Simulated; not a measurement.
# O₂ (triplet): the correlation ladder, cc-pVDZ

How much of the correlation energy of O₂ (triplet) does each wave-function method recover here?

The runs use an electronic-structure code, Gaussian basis; cc-pVDZ, core rule «outside noble gas», up to 2 orbitals frozen.

Plan: UHF; CCSD(T) on ROHF; CCSD(T) on UHF; BCCD(T) on ROHF; CISD; CCSDT(Q) on ROHF; CCSDT(Q) on UHF; CISDTQ; CASSCF and MRCISD+Q, 12 electrons in 8 orbitals; CASSCF and NEVPT2, 12 electrons in 8 orbitals.

15 further runs of the same task are left out: 5 that didn't finish, 10 set aside as unsound or not needed.

## (1) The geometry

The geometry is a PBE0/def2-TZVP stationary point (not a proven minimum) of the parent state, kept for this charge and spin.

2 atoms, charge 0, spin multiplicity 3.

Atoms are counted from 1 here; the program's logs count them from 0.

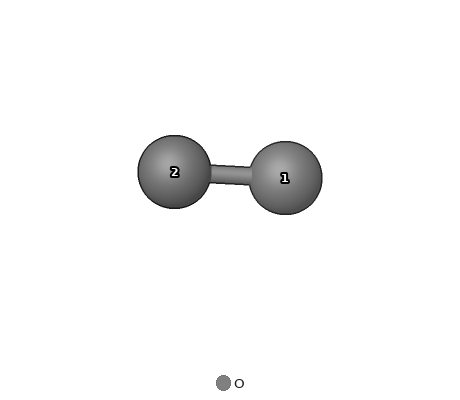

The structure; oxygen grey; atoms are numbered from 1 in the order of the file.

In the tables R marks a restricted open-shell determinant and U an unrestricted one; 'valence' is the active space of 12 electrons in 8 orbitals; energies count from the table's Hartree-Fock row.

## (2) UHF

Input file in.yaml:

```yaml
crystal:
  periodic: [false, false, false]
  atoms:
    - {symbol: O, position_ang: [0.000000, 0.000000, 0.000000]}
    - {symbol: O, position_ang: [0.000000, 0.000000, 1.192971]}
basis:
  gaussian: {orbitals: cc-pVDZ}
magnetization: {spin_polarized: true, initial_magnetization: 2}
hamiltonian: {xc: hf}
output: {orbitals: {seedname: orbitals}}
```

Run with:

```
> dft run in.yaml --threads 1 --pin off --events-out ev --progress --plain --max-ram 2502MiB
```

Standard output:

```text
Functional definition: HF
  name "HF"
  cite "Fock, Z. Phys. 61, 126 (1930) doi:10.1007/BF01340294"
  parent pbe
  exchange = exact_x
  correlation = 0
261 factors; integrals over basis functions are off by at most 1.1e-3 eV
mean field evaluation 1: about -4070.9499 eV, gradient 1.4e1 eV
mean field evaluation 2: about -4070.9536 eV, gradient 1.4e1 eV
mean field evaluation 4: about -4071.6267 eV, gradient 1.3e0 eV
mean field evaluation 8: about -4071.6393 eV, gradient 4.0e-5 eV
mean field evaluation 16: about -4071.4597 eV, gradient 1.5e0 eV
mean field evaluation 32: about -4071.6218 eV, gradient 1.3e0 eV
mean field -4071.63929139 eV, -149.6299841023 hartree, gradient 4.7e-6 eV, S^2 2.032264; 0 other end points of the search recorded, 0 dependent functions left out
reference -4071.63929139 eV, -149.6299841023 hartree; 9, 7 occupied and 19, 21 virtual orbitals, 261 factors
Total energy: -4071.63929139 eV, -149.6299841023 hartree
```

It took 0.12 s on 1 thread of Arm Neoverse V1, shared host.

From the report: ⟨S²⟩ of the determinant 2.032 (pure triplet: 2.00).

## (3) CCSD(T) on ROHF

Input file in.yaml:

```yaml
crystal:
  periodic: [false, false, false]
  atoms:
    - {symbol: O, position_ang: [0.000000, 0.000000, 0.000000]}
    - {symbol: O, position_ang: [0.000000, 0.000000, 1.192971]}
basis:
  gaussian: {orbitals: cc-pVDZ}
magnetization: {spin_polarized: false, initial_magnetization: 2}
correlation: {method: ccsd_t, electrons: outside_noble_gas}
```

Same command.

Standard output, cut to the lines that bear on the results:

```text
Functional definition: HF
  name "HF"
  cite "Fock, Z. Phys. 61, 126 (1930) doi:10.1007/BF01340294"
  parent pbe
[...]
261 factors; integrals over basis functions are off by at most 1.1e-3 eV
[...]
mean field -4071.11150660 eV, -149.6105883690 hartree, gradient 7.5e-7 eV, S^2 2.000000; 2 other end points of the search recorded, 0 dependent functions left out
2 core orbitals not correlated: weight in the atoms' cores, before any rotation towards them, 1.000 or more for the frozen orbitals, at most 0.000 for the correlated occupied ones
reference -4071.11150660 eV, -149.6105883690 hartree; 7, 5 occupied and 19, 21 virtual orbitals, 261 factors
second order -9.86920649 eV of doubles, -0.32467456 eV of singles
cycle   1  -9.55369477 eV  change    6.5e-1 eV  update   7.0e-2
[...]
cycle   8  -9.90483002 eV  change    3.8e-7 eV  update   5.0e-6
perturbative correction -0.28245904 eV, -0.0103801783 hartree
Total energy: -4081.29879566 eV, -149.9849643366 hartree
```

It took 0.63 s on 1 thread of Arm Neoverse V1, shared host.

From the report: correlation -10.1873 eV; T1 0.015; largest double amplitude 0.10.

## (4) CCSD(T) on UHF

Changes to in.yaml since step 3:

```diff
@@ -7,3 +7,3 @@
   gaussian: {orbitals: cc-pVDZ}
-magnetization: {spin_polarized: false, initial_magnetization: 2}
+magnetization: {spin_polarized: true, initial_magnetization: 2}
 correlation: {method: ccsd_t, electrons: outside_noble_gas}
```

Launched as before.

Standard output, cut to the lines that bear on the results:

```text
Functional definition: HF
  name "HF"
  cite "Fock, Z. Phys. 61, 126 (1930) doi:10.1007/BF01340294"
  parent pbe
[...]
261 factors; integrals over basis functions are off by at most 1.1e-3 eV
[...]
mean field -4071.63929139 eV, -149.6299841023 hartree, gradient 7.8e-7 eV, S^2 2.032264; 2 other end points of the search recorded, 0 dependent functions left out
2 core orbitals not correlated: weight in the atoms' cores, before any rotation towards them, 1.000 or more for the frozen orbitals, at most 0.000 for the correlated occupied ones
reference -4071.63929139 eV, -149.6299841023 hartree; 7, 5 occupied and 19, 21 virtual orbitals, 261 factors
second order -9.28777760 eV of doubles, -0.00000000 eV of singles
cycle   1  -9.06423881 eV  change    2.2e-1 eV  update   6.8e-2
[...]
cycle   8  -9.40811438 eV  change    6.2e-6 eV  update   5.5e-6
perturbative correction -0.25408579 eV, -0.0093374807 hartree
Total energy: -4081.30149156 eV, -149.9850634093 hartree
```

It took 0.57 s on 1 thread of Arm Neoverse V1, shared host.

From the report: ⟨S²⟩ of the determinant 2.032 (pure triplet: 2.00); correlation -9.6622 eV; T1 0.013; largest double amplitude 0.10.

## (5) BCCD(T) on ROHF

Input file in.yaml:

```yaml
crystal:
  periodic: [false, false, false]
  atoms:
    - {symbol: O, position_ang: [0.000000, 0.000000, 0.000000]}
    - {symbol: O, position_ang: [0.000000, 0.000000, 1.192971]}
basis:
  gaussian: {orbitals: cc-pVDZ}
magnetization: {spin_polarized: false, initial_magnetization: 2}
correlation: {method: bccd_t, electrons: outside_noble_gas}
```

The command is unchanged.

Standard output, cut to the lines that bear on the results:

```text
Functional definition: HF
  name "HF"
  cite "Fock, Z. Phys. 61, 126 (1930) doi:10.1007/BF01340294"
  parent pbe
[...]
261 factors; integrals over basis functions are off by at most 1.1e-3 eV
[...]
mean field -4071.11150660 eV, -149.6105883690 hartree, gradient 7.5e-7 eV, S^2 2.000000; 2 other end points of the search recorded, 0 dependent functions left out
2 core orbitals not correlated: weight in the atoms' cores, before any rotation towards them, 1.000 or more for the frozen orbitals, at most 0.000 for the correlated occupied ones
reference -4071.11150660 eV, -149.6105883690 hartree; 7, 5 occupied and 19, 21 virtual orbitals, 261 factors
second order -9.86920649 eV of doubles, -0.32467456 eV of singles
cycle   1  -9.59775881 eV  change    6.1e-1 eV  update   6.8e-2
[...]
cycle   8  -9.91178986 eV  change   -1.6e-6 eV  update   5.0e-6
perturbative correction -0.27578953 eV, -0.0101350784 hartree
Total energy: -4081.29908599 eV, -149.9849750063 hartree
```

Wall time 0.81 s (1 thread of Arm Neoverse V1, shared host).

From the report: correlation -10.1876 eV; largest double amplitude 0.10.

## (6) CISD

Changes to in.yaml since step 5:

```diff
@@ -8,2 +8,2 @@
 magnetization: {spin_polarized: false, initial_magnetization: 2}
-correlation: {method: bccd_t, electrons: outside_noble_gas}
+correlation: {active_space: {ras: {orbitals: [5, 2, 19], electrons: 12, max_holes: 2, max_particles: 2}, fixed_orbitals: true}}
```

Same command.

Standard output:

```text
Functional definition: HF
  name "HF"
  cite "Fock, Z. Phys. 61, 126 (1930) doi:10.1007/BF01340294"
  parent pbe
  exchange = exact_x
  correlation = 0
261 factors; integrals over basis functions are off by at most 1.1e-3 eV
mean field evaluation 1: about -4070.6334 eV, gradient 1.6e1 eV
mean field evaluation 2: about -4070.6369 eV, gradient 1.6e1 eV
mean field evaluation 4: about -4071.1105 eV, gradient 5.6e-1 eV
mean field evaluation 8: about -4071.1115 eV, gradient 1.2e-4 eV
mean field evaluation 16: about -4071.1091 eV, gradient 7.9e-2 eV
mean field -4071.11150660 eV, -149.6105883690 hartree, gradient 7.5e-7 eV, S^2 2.000000; 2 other end points of the search recorded, 0 dependent functions left out
reference -4071.11150660 eV, -149.6105883690 hartree; 9, 7 occupied and 19, 21 virtual orbitals, 261 factors
state -4080.41148829 eV, -149.9523563923 hartree
Total energy: -4080.41148829 eV, -149.9523563923 hartree
```

It took 2.2 s on 1 thread of Arm Neoverse V1, shared host.

From the report: 10,156 determinants.

## (7) CCSDT(Q) on ROHF

Changes to in.yaml since step 6:

```diff
@@ -8,2 +8,2 @@
 magnetization: {spin_polarized: false, initial_magnetization: 2}
-correlation: {active_space: {ras: {orbitals: [5, 2, 19], electrons: 12, max_holes: 2, max_particles: 2}, fixed_orbitals: true}}
+correlation: {method: ccsdt_q, electrons: outside_noble_gas}
```

Launched as before.

Standard output, cut to the lines that bear on the results:

```text
Functional definition: HF
  name "HF"
  cite "Fock, Z. Phys. 61, 126 (1930) doi:10.1007/BF01340294"
  parent pbe
[...]
438 factors; integrals over basis functions are off by at most 7.6e-8 eV
[...]
mean field -4071.11154451 eV, -149.6105897621 hartree, gradient 7.4e-7 eV, S^2 2.000000; 2 other end points of the search recorded, 0 dependent functions left out
2 core orbitals not correlated: weight in the atoms' cores, before any rotation towards them, 1.000 or more for the frozen orbitals, at most 0.000 for the correlated occupied ones
reference -4071.11154451 eV, -149.6105897621 hartree; 7, 5 occupied and 19, 21 virtual orbitals, 438 factors
second order -9.86922347 eV of doubles, -0.32467471 eV of singles
cycle   1  -9.55369760 eV  change    6.5e-1 eV  update   8.0e-2
[...]
cycle  12  -10.19030816 eV  change    9.0e-7 eV  update   5.9e-7
perturbative correction -0.05442021 eV, -0.0019999057 hartree
Total energy: -4081.35627287 eV, -149.9870765855 hartree
```

It took 8 s on 1 thread of Arm Neoverse V1, shared host.

From the report: correlation -10.2447 eV; T1 0.015; largest double amplitude 0.12.

## (8) CCSDT(Q) on UHF

Changes to in.yaml since step 7:

```diff
@@ -7,3 +7,3 @@
   gaussian: {orbitals: cc-pVDZ}
-magnetization: {spin_polarized: false, initial_magnetization: 2}
+magnetization: {spin_polarized: true, initial_magnetization: 2}
 correlation: {method: ccsdt_q, electrons: outside_noble_gas}
```

Launched as before.

Standard output, cut to the lines that bear on the results:

```text
Functional definition: HF
  name "HF"
  cite "Fock, Z. Phys. 61, 126 (1930) doi:10.1007/BF01340294"
  parent pbe
[...]
438 factors; integrals over basis functions are off by at most 7.6e-8 eV
[...]
mean field -4071.63932998 eV, -149.6299855204 hartree, gradient 8.8e-7 eV, S^2 2.032264; 2 other end points of the search recorded, 0 dependent functions left out
2 core orbitals not correlated: weight in the atoms' cores, before any rotation towards them, 1.000 or more for the frozen orbitals, at most 0.000 for the correlated occupied ones
reference -4071.63932998 eV, -149.6299855204 hartree; 7, 5 occupied and 19, 21 virtual orbitals, 438 factors
second order -9.28779219 eV of doubles, -0.00000000 eV of singles
cycle   1  -9.06424133 eV  change    2.2e-1 eV  update   7.8e-2
[...]
cycle  13  -9.66748774 eV  change   -4.9e-7 eV  update   2.6e-7
perturbative correction -0.04911891 eV, -0.0018050867 hartree
Total energy: -4081.35593663 eV, -149.9870642286 hartree
```

Wall time 6.5 s (1 thread of Arm Neoverse V1, shared host).

From the report: ⟨S²⟩ of the determinant 2.032 (pure triplet: 2.00); correlation -9.7166 eV; T1 0.013; largest double amplitude 0.12.

## (9) CISDTQ

Input file in.yaml:

```yaml
crystal:
  periodic: [false, false, false]
  atoms:
    - {symbol: O, position_ang: [0.000000, 0.000000, 0.000000]}
    - {symbol: O, position_ang: [0.000000, 0.000000, 1.192971]}
basis:
  gaussian: {orbitals: cc-pVDZ}
magnetization: {spin_polarized: false, initial_magnetization: 2}
correlation: {active_space: {ras: {orbitals: [5, 2, 19], electrons: 12, max_holes: 4, max_particles: 4}, fixed_orbitals: true}}
```

Run with:

```
> dft run in.yaml --threads 4 --pin off --events-out ev --progress --plain --max-ram 10009MiB
```

Standard output:

```text
Functional definition: HF
  name "HF"
  cite "Fock, Z. Phys. 61, 126 (1930) doi:10.1007/BF01340294"
  parent pbe
  exchange = exact_x
  correlation = 0
261 factors; integrals over basis functions are off by at most 1.1e-3 eV
mean field evaluation 1: about -4070.6334 eV, gradient 1.6e1 eV
mean field evaluation 2: about -4070.6369 eV, gradient 1.6e1 eV
mean field evaluation 4: about -4071.1105 eV, gradient 5.6e-1 eV
mean field evaluation 8: about -4071.1115 eV, gradient 1.2e-4 eV
mean field evaluation 16: about -4071.1091 eV, gradient 7.9e-2 eV
mean field -4071.11150660 eV, -149.6105883690 hartree, gradient 7.5e-7 eV, S^2 2.000000; 2 other end points of the search recorded, 0 dependent functions left out
reference -4071.11150660 eV, -149.6105883690 hartree; 9, 7 occupied and 19, 21 virtual orbitals, 261 factors
state -4081.31741740 eV, -149.9856486733 hartree
Total energy: -4081.31741740 eV, -149.9856486733 hartree
```

It took 72 s on 4 threads of Arm Neoverse V1, shared host; peak memory 0.72 GiB.

From the report: 5,338,804 determinants.

## (10) CASSCF and MRCISD+Q, 12 electrons in 8 orbitals

Input file in.yaml:

```yaml
crystal:
  periodic: [false, false, false]
  atoms:
    - {symbol: O, position_ang: [0.000000, 0.000000, 0.000000]}
    - {symbol: O, position_ang: [0.000000, 0.000000, 1.192971]}
basis:
  gaussian: {orbitals: cc-pVDZ}
magnetization: {spin_polarized: false, initial_magnetization: 2}
correlation: {method: fic_mrcisd_q, electrons: outside_noble_gas, active_space: {window: {electrons: 12, orbitals: 8}, shells: [{species: O, l: s, shell: 2}, {species: O, l: p, shell: 2}]}}
```

Run with:

```
> dft run in.yaml --threads 1 --pin off --events-out ev --progress --plain --max-ram 2502MiB
```

Standard output, cut to the lines that bear on the results:

```text
Functional definition: HF
  name "HF"
  cite "Fock, Z. Phys. 61, 126 (1930) doi:10.1007/BF01340294"
  parent pbe
[...]
438 factors; integrals over basis functions are off by at most 7.6e-8 eV
[...]
mean field -4071.11154451 eV, -149.6105897621 hartree, gradient 7.4e-7 eV, S^2 2.000000; 2 other end points of the search recorded, 0 dependent functions left out
reference -4071.11154451 eV, -149.6105897621 hartree; 9, 7 occupied and 19, 21 virtual orbitals, 438 factors
state -4073.90165325 eV, -149.7131243674 hartree
contracted CI cycle   1: correlation 0.00000000 eV, 0.0000000000 hartree, residual 3.04e1 eV
contracted CI cycle   2: correlation -6.78473616 eV, -0.2493344549 hartree, residual 4.68e0 eV
contracted CI cycle   3: correlation -6.97002501 eV, -0.2561436947 hartree, residual 9.42e-1 eV
contracted CI cycle   4: correlation -6.97919045 eV, -0.2564805182 hartree, residual 2.38e-1 eV
contracted CI cycle   5: correlation -6.97969454 eV, -0.2564990434 hartree, residual 5.05e-2 eV
contracted CI cycle   6: correlation -6.97971637 eV, -0.2564998454 hartree, residual 9.76e-3 eV
contracted CI cycle   7: correlation -6.97971717 eV, -0.2564998751 hartree, residual 1.64e-3 eV
contracted CI cycle   8: correlation -6.97971719 eV, -0.2564998759 hartree, residual 2.59e-4 eV
state -4073.90165325 eV, -149.7131243674 hartree; corrected -4081.29687561 eV, -149.9848937764 hartree
Total energy: -4081.29687561 eV, -149.9848937764 hartree
Checks for a lower state left out: starts, orbital_swaps
```

Wall time 1.1 s (1 thread of Arm Neoverse V1, shared host).

From the report: 96 determinants; active occupations 2.00, 2.00, 1.96, 1.96, 1.96, 1.04, 1.04, 0.04.

## (11) CASSCF and NEVPT2, 12 electrons in 8 orbitals

Input file in.yaml:

```yaml
crystal:
  periodic: [false, false, false]
  atoms:
    - {symbol: O, position_ang: [0.000000, 0.000000, 0.000000]}
    - {symbol: O, position_ang: [0.000000, 0.000000, 1.192971]}
basis:
  gaussian: {orbitals: cc-pVDZ}
magnetization: {spin_polarized: false, initial_magnetization: 2}
correlation: {method: sc_nevpt2, electrons: outside_noble_gas, active_space: {window: {electrons: 12, orbitals: 8}, shells: [{species: O, l: s, shell: 2}, {species: O, l: p, shell: 2}]}}
```

Same command.

Standard output:

```text
Functional definition: HF
  name "HF"
  cite "Fock, Z. Phys. 61, 126 (1930) doi:10.1007/BF01340294"
  parent pbe
  exchange = exact_x
  correlation = 0
438 factors; integrals over basis functions are off by at most 7.6e-8 eV
mean field evaluation 1: about -4070.6334 eV, gradient 1.6e1 eV
mean field evaluation 2: about -4070.6369 eV, gradient 1.6e1 eV
mean field evaluation 4: about -4071.1105 eV, gradient 5.6e-1 eV
mean field evaluation 8: about -4071.1115 eV, gradient 1.2e-4 eV
mean field evaluation 16: about -4071.1091 eV, gradient 7.9e-2 eV
mean field -4071.11154451 eV, -149.6105897621 hartree, gradient 7.4e-7 eV, S^2 2.000000; 2 other end points of the search recorded, 0 dependent functions left out
reference -4071.11154451 eV, -149.6105897621 hartree; 9, 7 occupied and 19, 21 virtual orbitals, 438 factors
state -4073.90165325 eV, -149.7131243674 hartree
state -4073.90165325 eV, -149.7131243674 hartree; corrected -4080.20076331 eV, -149.9446123921 hartree
Total energy: -4080.20076331 eV, -149.9446123921 hartree
Checks for a lower state left out: starts, orbital_swaps
```

It took 0.33 s on 1 thread of Arm Neoverse V1, shared host.

From the report: 96 determinants; active occupations 2.00, 2.00, 1.96, 1.96, 1.96, 1.04, 1.04, 0.04.

## (12) How many determinants matter

Natural occupations of the CASSCF valence state about the gap (report; correlated orbitals 3 to 8): 1.964, 1.964, 1.961, 1.036, 1.036, 0.043. The count of effectively unpaired electrons, Σ n²(2 − n)², is 2.02; a single determinant of this spin has 2.

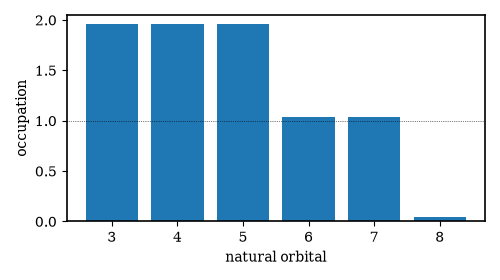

Natural occupations of the CASSCF valence state.

## (13) The ladder

No level here is safe as a reference; RCCSDT(Q) serves as a yardstick only. Rows without a time come out of other runs: HF, MP2 and CCSD of CCSD(T), CCSDT of CCSDT(Q), CASSCF and MRCISD of the multireference runs.

Differences are taken before rounding.

| method | energy from the lowest RHF (meV) | from RCCSDT(Q) (meV) | time |
| --- | --- | --- | --- |
| RHF | 0.0 | +10244.8 |  |
| UHF | -527.8 | +9717.0 |  |
| RMP2 | -10193.9 | +50.9 |  |
| UMP2 | -9815.6 | +429.2 |  |
| CISD | -9300.0 | +944.8 | 2.2 s |
| RCCSD | -9904.8 | +339.9 |  |
| UCCSD | -9935.9 | +308.9 |  |
| RCCSD(T) | -10187.3 | +57.5 | 0.63 s |
| UCCSD(T) | -10190.0 | +54.8 | 0.57 s |
| BCCD(T) | -10187.6 | +57.2 | 0.81 s |
| RCCSDT | -10190.3 | +54.4 |  |
| UCCSDT | -10195.3 | +49.5 |  |
| CISDTQ | -10205.9 | +38.9 | 72 s |
| RCCSDT(Q) | -10244.8 | 0 | 8 s |
| UCCSDT(Q) | -10244.4 | +0.3 | 6.5 s |
| CASSCF valence | -2790.1 | +7454.6 |  |
| NEVPT2 valence | -9089.3 | +1155.5 | 0.33 s |
| MRCISD valence | -9769.9 | +474.9 |  |
| MRCISD+Q valence | -10185.4 | +59.4 | 1.1 s |

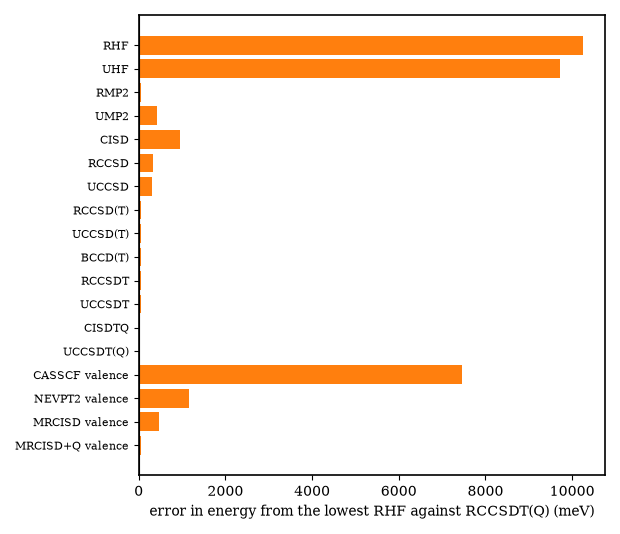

Deviations from RCCSDT(Q), method by method.

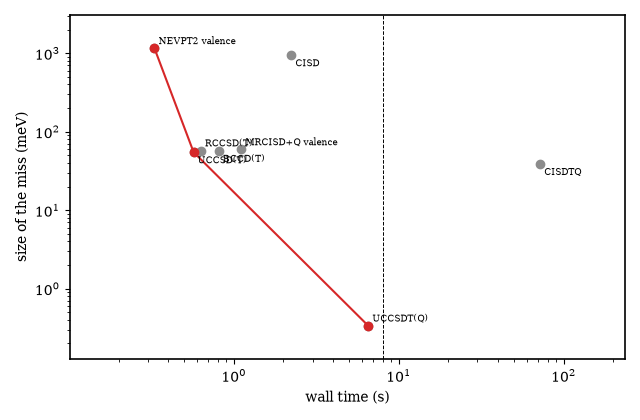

Accuracy for the time spent; red marks the levels that beat every quicker one drawn (of those quicker than the yardstick), and the dashed line is the time of RCCSDT(Q). Times are from a shared host.

## (14) What came out

```
                       quantity        value
 RCCSDT(Q) below the RHF energy  -10.2448 eV
            RMP2 from RCCSDT(Q)    +50.9 meV
            UMP2 from RCCSDT(Q)   +429.2 meV
           RCCSD from RCCSDT(Q)   +339.9 meV
        RCCSD(T) from RCCSDT(Q)    +57.5 meV
        UCCSD(T) from RCCSDT(Q)    +54.8 meV
       UCCSDT(Q) from RCCSDT(Q)     +0.3 meV
  NEVPT2 valence from RCCSDT(Q)  +1155.5 meV
MRCISD+Q valence from RCCSDT(Q)    +59.4 meV
                  T1 diagnostic        0.015
 effectively unpaired electrons         2.02
```

What this shows: RCCSD(T) misses by +57.5 meV, 0.6 % of the correlation energy. One determinant dominates.
